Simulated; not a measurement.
# Spin–orbit coupling in the absorption of HfS₂

HfS₂, trigonal, space group P3̄m1 (No. 164), with a = 3.640 Å and c = 6.056 Å. Both runs use PBE on 9 × 9 × 4 k-points, for independent particles; one adds spin–orbit coupling. The plot shows ε₂ for a field across the optic axis.

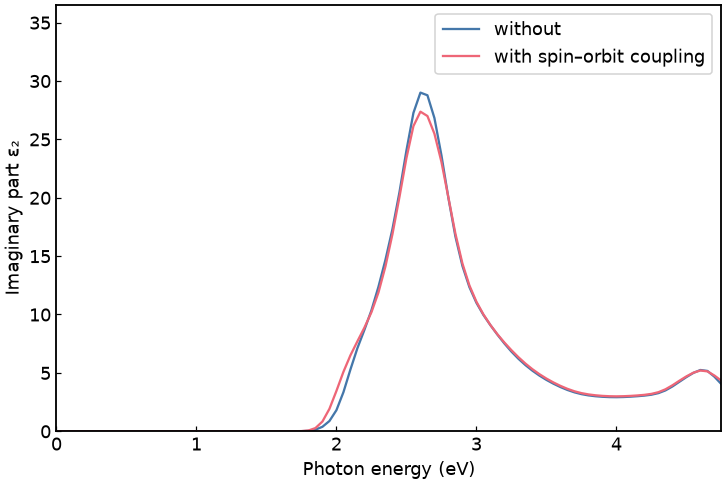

| run | smallest vertical gap (eV) | ε∞, field across the optic axis | one peak of ε₂ (eV) |
| --- | --- | --- | --- |
| without | 1.98 | 10.40 | 2.6 |
| with spin–orbit coupling | 1.95 | 10.40 | 2.6 |

The coupling changes the smallest vertical gap by −0.03 eV. In the range drawn the two curves lie at most 6 % of the tallest peak apart. Small bumps can be left over from the k-mesh. Excitons are missing, so measured absorption is stronger near its onset. Local fields are left out. The smallest gap of all, 1.23 eV on the mesh, is indirect; the weak absorption that sets in there needs phonons and is missing here. PBE as a rule gives too small a gap.

Values given without a source come from calculations.

Measured cost of the runs behind these results (SCF and optical response, HfS2, 3 atoms, k-mesh 7×7×4, cutoff 420 eV, dense mesh 9×9×4), all on 4 threads of Intel Xeon Platinum 8488C (Sapphire Rapids), shared host:

| level | wall time |
| --- | --- |
| PBE | 47 s |
| PBE, spin-orbit | 6.7 min |
